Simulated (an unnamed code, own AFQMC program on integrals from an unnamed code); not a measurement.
# AlPH+ (singlet): AFQMC on the coupled-cluster ladder, 6-31G

Aim: compute AlPH+ (singlet) with auxiliary-field quantum Monte Carlo on the same integrals as coupled cluster, and set the energies side by side.

Computed with the unnamed code, Gaussian basis, and an in-house AFQMC program on its integrals; all values are calculated. Level: 6-31G, frozen cores.

Plan: Full CI; CCSD(T) on RHF; PBE (unrestricted); Full CI; r2SCAN (unrestricted); CCSDT(Q) on RHF; PBE0 (unrestricted); B3LYP (unrestricted); CCSDTQ on RHF; CCSD(T) on RHF; wB97M-V (unrestricted); B2PLYP (unrestricted); CCSD(T) on RHF; PBE (unrestricted); r2SCAN (unrestricted); PBE0 (unrestricted); B3LYP (unrestricted); wB97M-V (unrestricted); B2PLYP (unrestricted); Phaseless AFQMC, single-determinant trial on RHF; Free-projection AFQMC, CISD trial on RHF; UHF; CCSD(T) on UHF; Full CI in the symmetry of the determinant; CCSDT(Q) on UHF; CCSDTQ on UHF; Phaseless AFQMC, CISD trial on UHF; Phaseless AFQMC, single-determinant trial on UHF; Phaseless AFQMC, first-order trial on UHF.

3 further runs of the same task are left out: 3 that didn't finish. Runs told in other sessions of the task aren't counted.

## (1) The system

The geometry is a PBE0/def2-TZVP stationary point (not a proven minimum) of the parent state, kept for this charge and spin.

3 atoms, charge 1, spin multiplicity 1.

Atoms are counted from 1 here; the program's logs count them from 0.

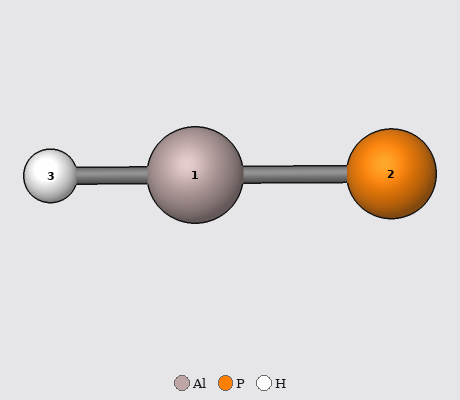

The structure; aluminium light grey, phosphorus orange, hydrogen white; atoms are numbered from 1 in the order of the file.

As a file:

```xyz
3
charge 1, multiplicity 1
Al    0.00000    0.00000    0.18760
P     0.00000    0.00000   -1.95660
H     0.00000    0.00000    1.76900
```

## (2) Full CI

in.yaml reads:

```yaml
crystal:
  periodic: [false, false, false]
  atoms:
    - {symbol: Al, position_ang: [0.000000, 0.000000, 0.187600]}
    - {symbol: P, position_ang: [0.000000, 0.000000, -1.956600]}
    - {symbol: H, position_ang: [0.000000, 0.000000, 1.769000]}
basis:
  gaussian: {orbitals: 6-31G}
total_charge: 1
correlation: {method: fci, electrons: outside_noble_gas}
```

Started as:

```console
dft run in.yaml --threads 1 --pin off --events-out ev --progress --plain --max-ram 24576MiB --backend cuda --devices 0, --max-vram 18GiB
```

Standard output, cut to the lines that bear on the results:

```text
Functional definition: HF
  name "HF"
  cite "Fock, Z. Phys. 61, 126 (1930) doi:10.1007/BF01340294"
  parent pbe
[...]
545 factors; integrals over basis functions are off by at most 7.5e-8 eV
[...]
mean field -15858.80926837 eV, -582.8004911256 hartree, gradient 4.6e-6 eV, S^2 0.000000; 4 other end points of the search recorded, 0 dependent functions left out; unrestricted orbitals would lower it
unrestricted determinant -15859.89523842 eV, -582.8403997889 hartree, S^2 1.0000
10 core orbitals not correlated: weight in the atoms' cores, before any rotation towards them, 1.000 or more for the frozen orbitals, at most 0.000 for the correlated occupied ones
reference -15858.80926837 eV, -582.8004911256 hartree; 4, 4 occupied and 14, 14 virtual orbitals, 545 factors
state -15861.37535024 eV, -582.8947928950 hartree
Total energy: -15861.37535024 eV, -582.8947928950 hartree
```

It took 3.1 s on 1 × NVIDIA H100 80GB HBM3 with 1 thread of AMD EPYC 7R13 (Zen 3), shared host; peak host memory 1.5 GiB.

From the report: 2,341,648 determinants, symmetry A1.

## (3) CCSD(T) on RHF

in.yaml, as its differences from that of step 2:

```diff
@@ -9,2 +9,3 @@
 total_charge: 1
-correlation: {method: fci, electrons: outside_noble_gas}
+magnetization: {spin_polarized: false}
+correlation: {method: ccsd_t, electrons: outside_noble_gas, hamiltonian_folder: ham}
```

The command is unchanged.

Standard output, cut to the lines that bear on the results:

```text
Functional definition: HF
  name "HF"
  cite "Fock, Z. Phys. 61, 126 (1930) doi:10.1007/BF01340294"
  parent pbe
[...]
310 factors; integrals over basis functions are off by at most 1.3e-4 eV
[...]
mean field -15858.80919003 eV, -582.8004882467 hartree, gradient 4.5e-6 eV, S^2 0.000000; 4 other end points of the search recorded, 0 dependent functions left out; unrestricted orbitals would lower it
[...]
reference -15858.80919003 eV, -582.8004882467 hartree; 4, 4 occupied and 14, 14 virtual orbitals, 310 factors
second order -1.67948814 eV of doubles, -0.00000000 eV of singles
cycle   1  -2.05428813 eV  change   -3.7e-1 eV  update   8.0e-2
[...]
cycle  15  -2.35130695 eV  change   -2.2e-7 eV  update   3.5e-6
perturbative correction -0.08349369 eV, -0.0030683364 hartree
Total energy: -15861.24399067 eV, -582.8899655199 hartree
```

Run time: 3 s. Hardware: 1 × NVIDIA H100 80GB HBM3 with 1 thread of AMD EPYC 7R13 (Zen 3), shared host; peak host memory 1.5 GiB.

From the report: correlation -2.4348 eV; T1 0.023; largest double amplitude 0.24.

This run also writes the integrals to the folder ham.

## (4) PBE (unrestricted)

in.yaml, as its differences from that of step 3:

```diff
@@ -9,3 +9,4 @@
 total_charge: 1
-magnetization: {spin_polarized: false}
-correlation: {method: ccsd_t, electrons: outside_noble_gas, hamiltonian_folder: ham}
+magnetization: {spin_polarized: true, initial_magnetization: 0}
+hamiltonian: {xc: {name: PBE}}
+output: {orbitals: {seedname: orbitals}}
```

Started as:

```console
dft run in.yaml --threads 1 --pin off --events-out ev --progress --plain --max-ram 8192MiB --backend cpu
```

Standard output, cut to the lines that bear on the results:

```text
Functional definition: PBE
  name "PBE"
  cite "Perdew, Burke & Ernzerhof, Phys. Rev. Lett. 77, 3865 (1996) doi:10.1103/PhysRevLett.77.3865"
  parent pbe
[...]
310 factors; integrals over basis functions are off by at most 1.3e-4 eV
[...]
mean field -15881.74651452 eV, -583.6434193742 hartree, gradient 7.2e-6 eV, S^2 1.000001; 10 other end points of the search recorded, 0 dependent functions left out
reference -15881.74655048 eV, -583.6434206956 hartree; 14, 14 occupied and 14, 14 virtual orbitals, 310 factors
Total energy: -15881.74655048 eV, -583.6434206956 hartree
```

Run time: 3.1 s. Hardware: 1 thread of AMD EPYC 7R13 (Zen 3), shared host; peak memory 1.5 GiB.

From the report: ⟨S²⟩ of the determinant 1.000 (pure singlet: 0.00). The determinant of PBE (⟨S²⟩ 1.00) is far from a pure spin state, so its energy mixes those of several spin states; that is harmless only where they are near-degenerate.

## (5) Full CI

in.yaml reads:

```yaml
hamiltonian:
  integrals:
    folder: ../ham
correlation: {method: fci}
```

Started as:

```console
dft run in.yaml --threads 1 --pin off --events-out ev --progress --plain --max-ram 24576MiB --backend cuda --devices 0, --max-vram 18GiB
```

Standard output:

```text
Functional definition: HF
  name "HF"
  cite "Fock, Z. Phys. 61, 126 (1930) doi:10.1007/BF01340294"
  parent pbe
  exchange = exact_x
  correlation = 0
reference -15858.80919003 eV, -582.8004882467 hartree; 4, 4 occupied and 14, 14 virtual orbitals, 310 factors
state -15861.37525722 eV, -582.8947894764 hartree
Total energy: -15861.37525722 eV, -582.8947894764 hartree
```

Run time: 4.3 s. Hardware: 1 × NVIDIA H100 80GB HBM3 with 1 thread of AMD EPYC 7R13 (Zen 3), shared host; peak host memory 1.5 GiB.

From the report: 2,341,648 determinants.

## (6) r2SCAN (unrestricted)

in.yaml reads:

```yaml
crystal:
  periodic: [false, false, false]
  atoms:
    - {symbol: Al, position_ang: [0.000000, 0.000000, 0.187600]}
    - {symbol: P, position_ang: [0.000000, 0.000000, -1.956600]}
    - {symbol: H, position_ang: [0.000000, 0.000000, 1.769000]}
basis:
  gaussian: {orbitals: 6-31G}
total_charge: 1
magnetization: {spin_polarized: true, initial_magnetization: 0}
hamiltonian: {xc: {name: r2SCAN}}
```

Started as:

```console
dft run in.yaml --threads 1 --pin off --events-out ev --progress --plain --max-ram 8192MiB --backend cpu
```

Standard output, cut to the lines that bear on the results:

```text
Functional definition: r2SCAN
  name "r2SCAN"
  cite "Furness, Kaplan, Ning, Perdew & Sun, J. Phys. Chem. Lett. 11, 8208 (2020) doi:10.1021/acs.jpclett.0c02405"
  cite "Furness, Kaplan, Ning, Perdew & Sun, J. Phys. Chem. Lett. 11, 9248 (2020) doi:10.1021/acs.jpclett.0c03077"
  parent r2scan
[...]
310 factors; integrals over basis functions are off by at most 1.3e-4 eV
[...]
mean field -15888.24022710 eV, -583.8820589100 hartree, gradient 1.6e-5 eV, S^2 1.000002; 6 other end points of the search recorded, 0 dependent functions left out
reference -15888.24024015 eV, -583.8820593896 hartree; 14, 14 occupied and 14, 14 virtual orbitals, 310 factors
Total energy: -15888.24024015 eV, -583.8820593896 hartree
```

Wall time 5.5 s (1 thread of AMD EPYC 7R13 (Zen 3), shared host); peak memory 1.5 GiB.

From the report: ⟨S²⟩ of the determinant 1.000 (pure singlet: 0.00). The determinant of r2SCAN (⟨S²⟩ 1.00) is far from a pure spin state, so its energy mixes those of several spin states; that is harmless only where they are near-degenerate.

## (7) CCSDT(Q) on RHF

in.yaml, as its differences from that of step 6:

```diff
@@ -9,3 +9,3 @@
 total_charge: 1
-magnetization: {spin_polarized: true, initial_magnetization: 0}
-hamiltonian: {xc: {name: r2SCAN}}
+magnetization: {spin_polarized: false}
+correlation: {method: ccsdt_q, electrons: outside_noble_gas}
```

Started as:

```console
dft run in.yaml --threads 1 --pin off --events-out ev --progress --plain --max-ram 24576MiB --backend cuda --devices 0, --max-vram 18GiB
```

Standard output, cut to the lines that bear on the results:

```text
Functional definition: HF
  name "HF"
  cite "Fock, Z. Phys. 61, 126 (1930) doi:10.1007/BF01340294"
  parent pbe
[...]
545 factors; integrals over basis functions are off by at most 7.5e-8 eV
[...]
mean field -15858.80926837 eV, -582.8004911256 hartree, gradient 4.6e-6 eV, S^2 0.000000; 4 other end points of the search recorded, 0 dependent functions left out; unrestricted orbitals would lower it
[...]
unrestricted determinant -15859.89523842 eV, -582.8403997889 hartree, S^2 1.0000
[...]
reference -15858.80926837 eV, -582.8004911256 hartree; 4, 4 occupied and 14, 14 virtual orbitals, 545 factors
second order -1.67951394 eV of doubles, -0.00000000 eV of singles
cycle   1  -2.05429747 eV  change   -3.7e-1 eV  update   8.5e-2
[...]
cycle  25  -2.54011103 eV  change    2.7e-7 eV  update   1.6e-7
perturbative correction -0.03017969 eV, -0.0011090831 hartree
WARN: these amplitudes may be one of several solutions (largest doubles amplitude 0.87, level shift 0.00 eV)
Total energy: -15861.37955908 eV, -582.8949475671 hartree
```

It took 2.4 s on 1 × NVIDIA H100 80GB HBM3 with 1 thread of AMD EPYC 7R13 (Zen 3), shared host; peak host memory 1.5 GiB.

From the report: correlation -2.5703 eV; T1 0.020; largest double amplitude 0.87. The report flags that the cluster equations may have other roots.

## (8) PBE0 (unrestricted)

in.yaml, as its differences from that of step 7:

```diff
@@ -9,3 +9,4 @@
 total_charge: 1
-magnetization: {spin_polarized: false}
-correlation: {method: ccsdt_q, electrons: outside_noble_gas}
+magnetization: {spin_polarized: true, initial_magnetization: 0}
+hamiltonian: {xc: {name: PBE0}}
+output: {orbitals: {seedname: orbitals}}
```

Started as:

```console
dft run in.yaml --threads 1 --pin off --events-out ev --progress --plain --max-ram 8192MiB --backend cpu
```

Standard output, cut to the lines that bear on the results:

```text
Functional definition: PBE0
  name "PBE0"
  cite "Adamo & Barone, J. Chem. Phys. 110, 6158 (1999) doi:10.1063/1.478522"
  cite "Perdew, Burke & Ernzerhof, Phys. Rev. Lett. 77, 3865 (1996) doi:10.1103/PhysRevLett.77.3865"
  parent pbe
[...]
310 factors; integrals over basis functions are off by at most 1.3e-4 eV
[...]
mean field -15883.11991894 eV, -583.6938910556 hartree, gradient 8.0e-5 eV, S^2 1.000000; 5 other end points of the search recorded, 0 dependent functions left out
reference -15883.11994572 eV, -583.6938920397 hartree; 14, 14 occupied and 14, 14 virtual orbitals, 310 factors
Total energy: -15883.11994572 eV, -583.6938920397 hartree
```

It took 2.2 s on 1 thread of AMD EPYC 7R13 (Zen 3), shared host; peak memory 1.5 GiB.

From the report: ⟨S²⟩ of the determinant 1.000 (pure singlet: 0.00). The determinant of PBE0 (⟨S²⟩ 1.00) is far from a pure spin state, so its energy mixes those of several spin states; that is harmless only where they are near-degenerate.

## (9) B3LYP (unrestricted)

in.yaml, as its differences from that of step 8:

```diff
@@ -10,3 +10,2 @@
 magnetization: {spin_polarized: true, initial_magnetization: 0}
-hamiltonian: {xc: {name: PBE0}}
-output: {orbitals: {seedname: orbitals}}
+hamiltonian: {xc: {name: B3LYP}}
```

Launched as before.

Standard output, cut to the lines that bear on the results:

```text
Functional definition: B3LYP
  name "B3LYP"
  cite "Stephens, Devlin, Chabalowski & Frisch, J. Phys. Chem. 98, 11623 (1994) doi:10.1021/j100096a001"
  cite "Becke, Phys. Rev. A 38, 3098 (1988) doi:10.1103/PhysRevA.38.3098"
  cite "Lee, Yang & Parr, Phys. Rev. B 37, 785 (1988) doi:10.1103/PhysRevB.37.785"
  cite "Vosko, Wilk & Nusair, Can. J. Phys. 58, 1200 (1980) doi:10.1139/p80-159"
[...]
310 factors; integrals over basis functions are off by at most 1.3e-4 eV
[...]
mean field -15890.92003247 eV, -583.9805399409 hartree, gradient 1.1e-5 eV, S^2 1.000000; 4 other end points of the search recorded, 0 dependent functions left out
reference -15890.92023484 eV, -583.9805473777 hartree; 14, 14 occupied and 14, 14 virtual orbitals, 310 factors
Total energy: -15890.92023484 eV, -583.9805473777 hartree
```

Wall time 2 s (1 thread of AMD EPYC 7R13 (Zen 3), shared host); peak memory 1.5 GiB.

From the report: ⟨S²⟩ of the determinant 1.000 (pure singlet: 0.00). The determinant of B3LYP (⟨S²⟩ 1.00) is far from a pure spin state, so its energy mixes those of several spin states; that is harmless only where they are near-degenerate.

## (10) CCSDTQ on RHF

in.yaml, as its differences from that of step 9:

```diff
@@ -9,3 +9,3 @@
 total_charge: 1
-magnetization: {spin_polarized: true, initial_magnetization: 0}
-hamiltonian: {xc: {name: B3LYP}}
+magnetization: {spin_polarized: false}
+correlation: {method: ccsdtq, electrons: outside_noble_gas}
```

Started as:

```console
dft run in.yaml --threads 1 --pin off --events-out ev --progress --plain --max-ram 24576MiB --backend cuda --devices 0, --max-vram 18GiB
```

Standard output, cut to the lines that bear on the results:

```text
Functional definition: HF
  name "HF"
  cite "Fock, Z. Phys. 61, 126 (1930) doi:10.1007/BF01340294"
  parent pbe
[...]
545 factors; integrals over basis functions are off by at most 7.5e-8 eV
[...]
mean field -15858.80926837 eV, -582.8004911256 hartree, gradient 4.6e-6 eV, S^2 0.000000; 4 other end points of the search recorded, 0 dependent functions left out; unrestricted orbitals would lower it
[...]
unrestricted determinant -15859.89523842 eV, -582.8403997889 hartree, S^2 1.0000
[...]
reference -15858.80926837 eV, -582.8004911256 hartree; 4, 4 occupied and 14, 14 virtual orbitals, 545 factors
second order -1.67951394 eV of doubles, -0.00000000 eV of singles
cycle   1  -2.05429812 eV  change   -3.7e-1 eV  update   8.5e-2
[...]
cycle  28  -2.56542191 eV  change   -4.5e-7 eV  update   3.6e-7
WARN: these amplitudes may be one of several solutions (largest doubles amplitude 0.94, level shift 0.00 eV)
Total energy: -15861.37469028 eV, -582.8947686418 hartree
```

Wall time 3.7 s (1 × NVIDIA H100 80GB HBM3 with 1 thread of AMD EPYC 7R13 (Zen 3), shared host); peak host memory 1.5 GiB.

From the report: correlation -2.5654 eV; T1 0.020; largest double amplitude 0.94. The report flags that the cluster equations may have other roots.

## (11) CCSD(T) on RHF

in.yaml, as its differences from that of step 10:

```diff
@@ -7,5 +7,5 @@
 basis:
-  gaussian: {orbitals: 6-31G}
+  gaussian: {orbitals: def2-TZVPP}
 total_charge: 1
 magnetization: {spin_polarized: false}
-correlation: {method: ccsdtq, electrons: outside_noble_gas}
+correlation: {method: ccsd_t, electrons: outside_noble_gas}
```

Same command.

Standard output, cut to the lines that bear on the results:

```text
Functional definition: HF
  name "HF"
  cite "Fock, Z. Phys. 61, 126 (1930) doi:10.1007/BF01340294"
  parent pbe
[...]
579 factors; integrals over basis functions are off by at most 1.9e-3 eV
[...]
mean field -15861.22534517 eV, -582.8892803104 hartree, gradient 3.5e-6 eV, S^2 0.000000; 3 other end points of the search recorded, 0 dependent functions left out; unrestricted orbitals would lower it
[...]
reference -15861.22534517 eV, -582.8892803104 hartree; 4, 4 occupied and 84, 84 virtual orbitals, 579 factors
second order -4.42373051 eV of doubles, -0.00000000 eV of singles
cycle   1  -5.07567134 eV  change   -6.5e-1 eV  update   7.6e-2
[...]
cycle  15  -5.45414844 eV  change    2.0e-6 eV  update   1.2e-6
perturbative correction -0.25376603 eV, -0.0093257294 hartree
Total energy: -15866.93325963 eV, -583.0990422979 hartree
```

Wall time 4.3 s (1 × NVIDIA H100 80GB HBM3 with 1 thread of AMD EPYC 7R13 (Zen 3), shared host); peak host memory 1.5 GiB.

From the report: correlation -5.7079 eV; T1 0.015; largest double amplitude 0.19.

## (12) wB97M-V (unrestricted)

in.yaml reads:

```yaml
crystal:
  periodic: [false, false, false]
  atoms:
    - {symbol: Al, position_ang: [0.000000, 0.000000, 0.187600]}
    - {symbol: P, position_ang: [0.000000, 0.000000, -1.956600]}
    - {symbol: H, position_ang: [0.000000, 0.000000, 1.769000]}
basis:
  gaussian: {orbitals: 6-31G}
total_charge: 1
magnetization: {spin_polarized: true, initial_magnetization: 0}
hamiltonian: {xc: {name: wB97M-V}}
output: {orbitals: {seedname: orbitals}}
```

Started as:

```console
dft run in.yaml --threads 1 --pin off --events-out ev --progress --plain --max-ram 8192MiB --backend cpu
```

Standard output, cut to the lines that bear on the results:

```text
Functional definition: wB97M-V
  name "wB97M-V"
  cite "Mardirossian & Head-Gordon, J. Chem. Phys. 144, 214110 (2016) doi:10.1063/1.4952647"
  cite "Becke, J. Chem. Phys. 107, 8554 (1997) doi:10.1063/1.475007"
  cite "Vydrov & Van Voorhis, J. Chem. Phys. 133, 244103 (2010) doi:10.1063/1.3521275"
  # Of w^i u^j: cxij and so on, Table III.
[...]
  gx(w, u) = 1 - cx + cx01*u + cx10*w
[...]
310 factors; integrals over basis functions are off by at most 1.3e-4 eV
136 factors; integrals over basis functions are off by at most 4.9e-6 eV
[...]
mean field -15888.76430752 eV, -583.9013185101 hartree, gradient 4.5e-5 eV, S^2 1.000000; 4 other end points of the search recorded, 0 dependent functions left out
reference -15888.76434923 eV, -583.9013200429 hartree; 14, 14 occupied and 14, 14 virtual orbitals, 310 factors
Total energy: -15888.76434923 eV, -583.9013200429 hartree
```

It took 6 s on 1 thread of AMD EPYC 7R13 (Zen 3), shared host; peak memory 1.5 GiB.

From the report: ⟨S²⟩ of the determinant 1.000 (pure singlet: 0.00). The determinant of wB97M-V (⟨S²⟩ 1.00) is far from a pure spin state, so its energy mixes those of several spin states; that is harmless only where they are near-degenerate.

## (13) B2PLYP (unrestricted)

in.yaml, as its differences from that of step 12:

```diff
@@ -10,3 +10,3 @@
 magnetization: {spin_polarized: true, initial_magnetization: 0}
-hamiltonian: {xc: {name: wB97M-V}}
-output: {orbitals: {seedname: orbitals}}
+hamiltonian: {xc: {name: B2PLYP}}
+correlation: {electrons: outside_noble_gas}
```

The command is unchanged.

Standard output, cut to the lines that bear on the results:

```text
Functional definition: B2PLYP
  name "B2PLYP"
  cite "Grimme, J. Chem. Phys. 124, 034108 (2006) doi:10.1063/1.2148954"
  cite "Becke, Phys. Rev. A 38, 3098 (1988) doi:10.1103/PhysRevA.38.3098"
  cite "Lee, Yang & Parr, Phys. Rev. B 37, 785 (1988) doi:10.1103/PhysRevB.37.785"
[...]
310 factors; integrals over basis functions are off by at most 1.3e-4 eV
[...]
mean field -15881.82703264 eV, -583.6463783604 hartree, gradient 1.0e-6 eV, S^2 1.000001; 4 other end points of the search recorded, 0 dependent functions left out
10 core orbitals not correlated: weight in the atoms' cores, before any rotation towards them, 1.000 or more for the frozen orbitals, at most 0.000 for the correlated occupied ones
reference -15881.82715985 eV, -583.6463830353 hartree; 4, 4 occupied and 14, 14 virtual orbitals, 310 factors
second order -1.94955424 eV of doubles, -0.00000000 eV of singles
Total energy: -15882.35353949 eV, -583.6657271304 hartree
```

Run time: 1.5 s. Hardware: 1 thread of AMD EPYC 7R13 (Zen 3), shared host; peak memory 1.5 GiB.

From the report: ⟨S²⟩ of the determinant 1.000 (pure singlet: 0.00). The determinant of B2PLYP (⟨S²⟩ 1.00) is far from a pure spin state, so its energy mixes those of several spin states; that is harmless only where they are near-degenerate.

## (14) CCSD(T) on RHF

in.yaml reads:

```yaml
crystal:
  periodic: [false, false, false]
  atoms:
    - {symbol: Al, position_ang: [0.000000, 0.000000, 0.187600]}
    - {symbol: P, position_ang: [0.000000, 0.000000, -1.956600]}
    - {symbol: H, position_ang: [0.000000, 0.000000, 1.769000]}
basis:
  gaussian: {orbitals: "def2-QZVPP.json"}
total_charge: 1
magnetization: {spin_polarized: false}
correlation: {method: ccsd_t, electrons: outside_noble_gas}
```

Started as:

```console
dft run in.yaml --threads 1 --pin off --events-out ev --progress --plain --max-ram 24576MiB --backend cuda --devices 0, --max-vram 18GiB
```

Standard output, cut to the lines that bear on the results:

```text
Functional definition: HF
  name "HF"
  cite "Fock, Z. Phys. 61, 126 (1930) doi:10.1007/BF01340294"
  parent pbe
[...]
999 factors; integrals over basis functions are off by at most 1.0e-3 eV
[...]
mean field -15861.66725671 eV, -582.9055202599 hartree, gradient 1.7e-6 eV, S^2 0.000000; 4 other end points of the search recorded, 0 dependent functions left out; unrestricted orbitals would lower it
[...]
reference -15861.66725671 eV, -582.9055202599 hartree; 4, 4 occupied and 156, 156 virtual orbitals, 999 factors
second order -4.80204363 eV of doubles, -0.00000000 eV of singles
cycle   1  -5.37447834 eV  change   -5.7e-1 eV  update   7.4e-2
[...]
cycle  14  -5.74168837 eV  change    3.2e-6 eV  update   3.9e-6
perturbative correction -0.28082649 eV, -0.0103201832 hartree
Total energy: -15867.68977157 eV, -583.1268435989 hartree
```

Run time: 4.8 s. Hardware: 1 × NVIDIA H100 80GB HBM3 with 1 thread of AMD EPYC 7R13 (Zen 3), shared host; peak host memory 1.5 GiB.

From the report: correlation -6.0225 eV; T1 0.014; largest double amplitude 0.18.

[end of part 1 of 3]
